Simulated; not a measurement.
# Neighbours in BaRh₂P₂, shell by shell

BaRh₂P₂ (space group I4/mmm, No. 139), a = 3.875 Å and c = 12.477 Å. Cell and atoms were relaxed with LDA.

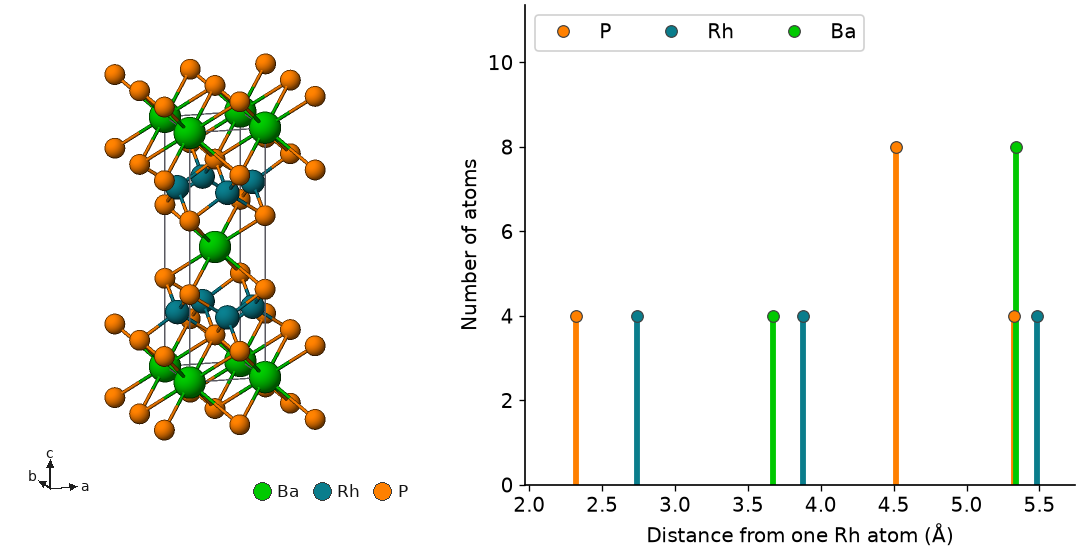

Counting outward from one Rh, the atoms come in shells: 4 P at 2.32 Å, 4 Rh at 2.74 Å, 4 Ba at 3.67 Å and 4 Rh at 3.87 Å. A pair distribution function has its peaks at these distances, each broadened by the atoms' motion. The nearest other Rh atoms lie 2.74 Å away, 1.18 times as far as the first shell.

| distance (Å) | element | atoms |
| --- | --- | --- |
| 2.321 | P | 4 |
| 2.740 | Rh | 4 |
| 3.672 | Ba | 4 |
| 3.875 | Rh | 4 |
| 4.517 | P | 8 |
| 5.325 | P | 4 |
| 5.338 | Ba | 8 |
| 5.480 | Rh | 4 |

Measured cost: 46 s on 4 threads of Intel Xeon Platinum 8488C (Sapphire Rapids), shared host (cell relaxation, LDA, BaP2Rh2, 5 atoms, k-mesh 14×14×14, cutoff 420 eV).
